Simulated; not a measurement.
Field-gradient calculation of BaMnGe (part 1 of 2)

- system: BaMnGe (P4/nmm, 6 atoms in the cell)
- method: DFT, PBE, plane-wave PAW, default files, scalar-relativistic, spin-polarised

The structure derives from an entry of the Crystallography Open Database. Figures and captions count atoms from 1; the log counts them from 0 in places.

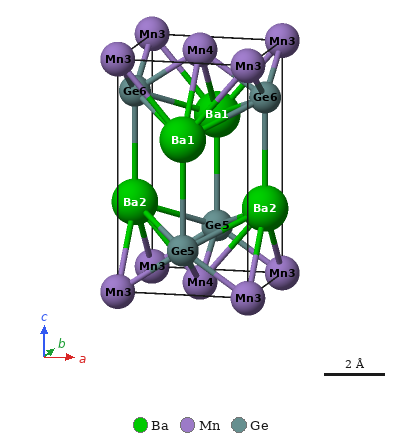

Figure 1. The input geometry (ball-and-stick view of the cell of the calculation, seen slightly off an axis; atoms are numbered from 1 in the order of the input).

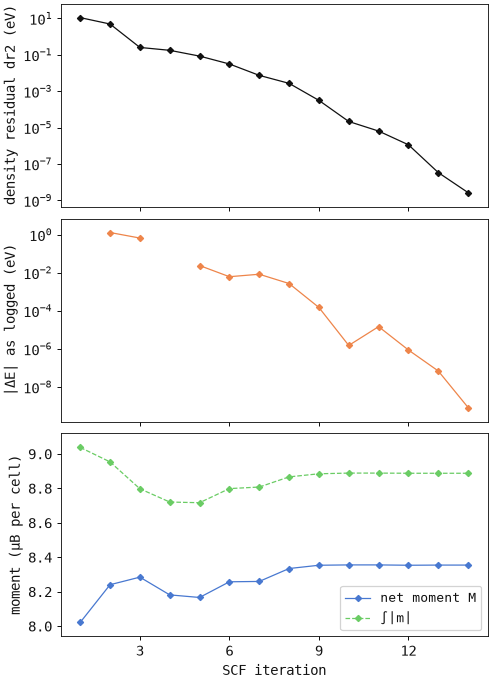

Figure 2. Convergence of the self-consistent field: density residual dr2, size of the energy change and magnetic moment against the SCF iteration. The residual falls at every step. The net moment goes from 8.0 to 8.4 μB per cell.

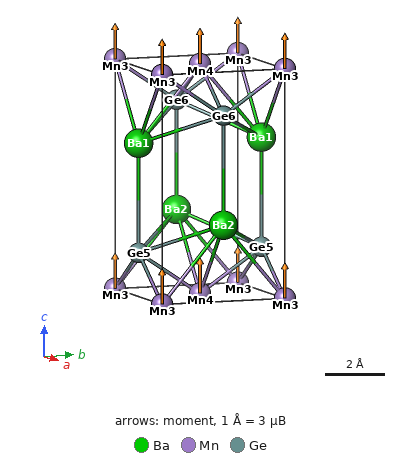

Figure 3. Magnetic moments of the sites as orange arrows (ball-and-stick view of the cell of the calculation, seen slightly off an axis; atoms are numbered from 1 in the order of the input); small moments hardly show. The run is collinear, so the axis drawn is arbitrary. Site moments: Mn3, Mn4 (3.79 μB); Ge5, Ge6 (−0.08 μB); Ba1, Ba2 (0.07 μB). They are counted near the atoms and needn't add up to the moment of the cell.

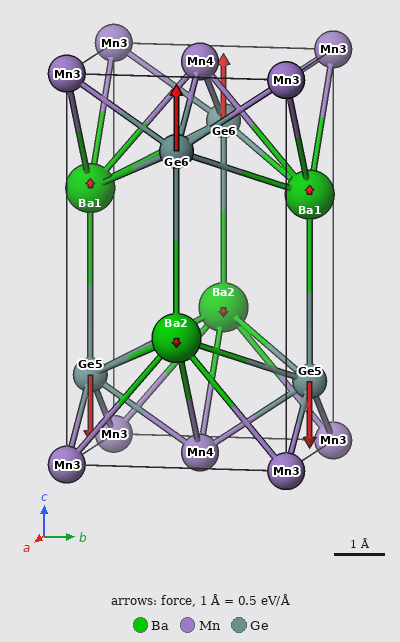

Figure 4. Forces on the atoms as red arrows (ball-and-stick view of the cell of the calculation, seen slightly off an axis; atoms are numbered from 1 in the order of the input). The largest act on Ge5, Ge6 (0.69 eV/Å). The geometry is not a stationary point of this energy.

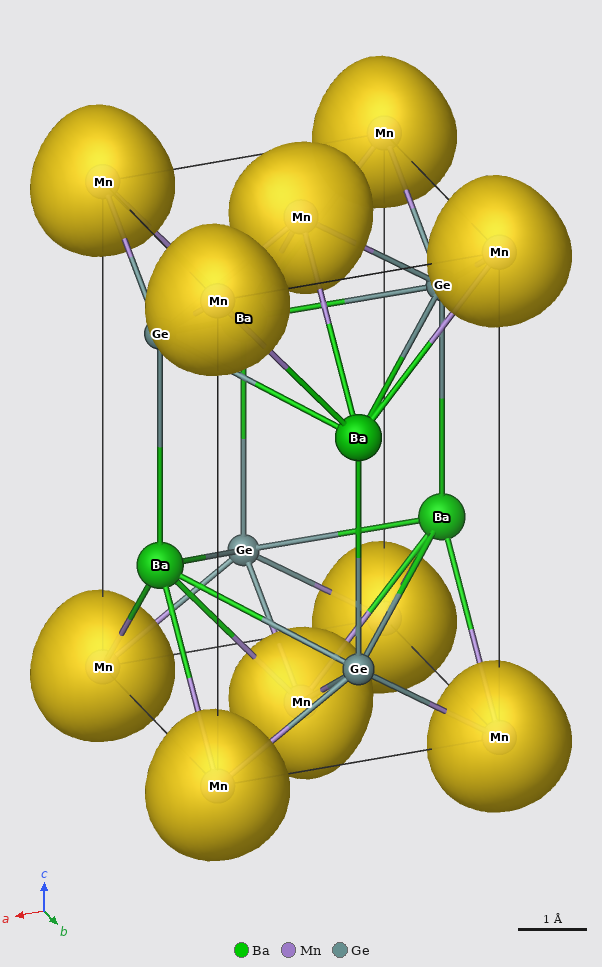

Figure 5. Isosurface of the magnetisation density (up minus down) at +0.1 e/Å³ (yellow), seen at an oblique angle. Sticks mark near contacts. The outline is the cell set on symmetry axes. The cell of the calculation (6 atoms) carries 8.4 μB net. In a PAW calculation such maps are meaningful between the atoms, not at the nuclei.

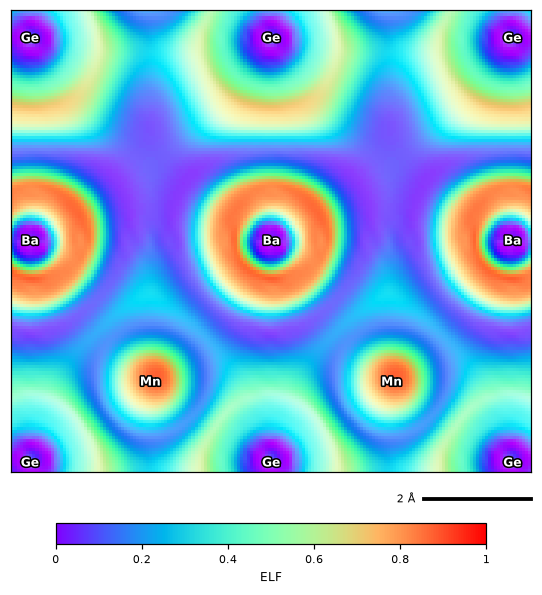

Figure 6. Electron localisation function on the (010) plane of the conventional cell. The section cuts through Ba, Mn and Ge sites. Mn–Ge (2.71 Å): the ELF is about 0.45 at the midpoint (no shared electron pair). Ba–Mn (3.46 Å): the ELF is about 0.10 at the midpoint; no shared electron pair. Ba–Ge (3.78 Å): the ELF peaks at about 0.75 in the valence shell of Ge, 1.4 Å from its nucleus, and drops to about 0.10 between the two atoms, which marks ionic bonding with no shared pair. The strong features right at Ba and Mn lie inside the PAW spheres (semicore, d or f shells) and say nothing about bonding.

The input that produced these results follows, with the program's output.

Input
```yaml
crystal:
  lattice:
    - [4.5, 0.0, 0.0]
    - [0.0, 4.5, 0.0]
    - [0.0, 0.0, 7.92]
  atoms:
    - { symbol: Ba, position: [0.5, 0.0, 0.668] }
    - { symbol: Ba, position: [0.0, 0.5, 0.332] }
    - { symbol: Mn, position: [0.0, 0.0, 0.0], spin: 5.0 }
    - { symbol: Mn, position: [0.5, 0.5, 0.0], spin: 5.0 }
    - { symbol: Ge, position: [0.5, 0.0, 0.1905] }
    - { symbol: Ge, position: [0.0, 0.5, 0.8095] }
magnetization:
  spin_polarized: true
kpoints:
  mp_grid: { grid: [6, 6, 4] }
scf:
  occupations: { method: fermi_dirac, width: 0.02 }
hamiltonian:
  xc: pbe
  pseudopotentials: { kind: paw }
output:
  forces: true
  stress: true
  populations: true
  efg:
    quadrupole_moments_barn: { Ba: 0.236, Mn: 0.33, Ge: -0.196 }
    contact_densities: true
  write_density: true
  write_potential: true
  elf: true
  volumetric_format: npy
```

Command:
```bash
dft run input.yaml --threads 1 --pin off --max-ram 3072MiB --backend cpu --events-out ev --progress --plain --runs-dir out
```

Log
```
Ba: output.efg is read without spin–orbit coupling, which moves field gradients at and beside such atoms by some per cent and up to a factor of two; PAW files take it under magnetization.noncollinear and magnetization.spin_orbit
Engine: dft, aarch64-unknown-linux-gnu
Pseudopotentials: kind: paw
Pseudopotential: Ba, paw, valence charge 10, recommended cutoff 420 eV (normal), Ba.paw
Pseudopotential: Mn, paw, valence charge 15, recommended cutoff 420 eV (normal), Mn.paw
Pseudopotential: Ge, paw, valence charge 14, recommended cutoff 420 eV (normal), Ge.paw
Functional definition: PBE
  parameter kappa = 0.804
  parameter beta = 0.06672455060314922
  exchange = pbe_x(kappa = kappa, mu = beta*pi^2/3)
  correlation = pbe_c(beta = beta)
Crystal: 6 atoms, lattice volume = 160.380 Å³
Basis set: ecut = 420 eV, 3131 PW (Γ), exchange–correlation on 64×64×108 points (8 copies of the dense FFT grid, shifted against one another)
Bands: 53, of which v1, the nominal top of the filled ones, is band 39 counted from 1 (38 counted from 0)
Symmetry: 16 space group operations
Space group: P4/nmm (ITA 129), of the structure as read, at distance tolerance 5.4e-5 Å
Magnetic group: BNS 129.411 (UNI 1071), of the structure as read, at distance tolerance 5.4e-5 Å
k-points: 30 of 144
Non-local potential: Ba, projectors of the file, l = 0: 3, l = 1: 2, l = 2: 2, l = 3: 2
Non-local potential: Mn, projectors of the file, l = 0: 3, l = 1: 2, l = 2: 3, l = 3: 1
Non-local potential: Ge, projectors of the file, l = 0: 2, l = 1: 2, l = 2: 3, l = 3: 1
PAW form: soft (Blöchl's): semilocal exchange-correlation on the pseudo side does not see the compensation charge
PAW one-centre angular grid: Ba, 194 points (default); XC on 64 Gauss nodes
PAW one-centre angular grid: Mn, 590 points (default); XC on 64 Gauss nodes
PAW one-centre angular grid: Ge, 590 points (default); XC on 64 Gauss nodes
Initial density: superposition of atomic densities (chi_scale 0.1, normalization cell, long waves kept (reshape's long-wave potential 0.14 eV rms))
Starting moments: Σ|m| = 10 μB on 2 of 6 sites
Initial wavefunctions: pseudopotential atomic-orbital guess
Functional: x = pbe(κ = 0.804, μ = 0.2195149727645171), c = pbe(β = 0.06672455060314922)
```

Timing: the run behind this (6 atoms in its input) took 85 s (wall time) on one thread of Arm Neoverse V1, with a peak memory of 0.77 GiB. The host was shared, and the program was a development build.
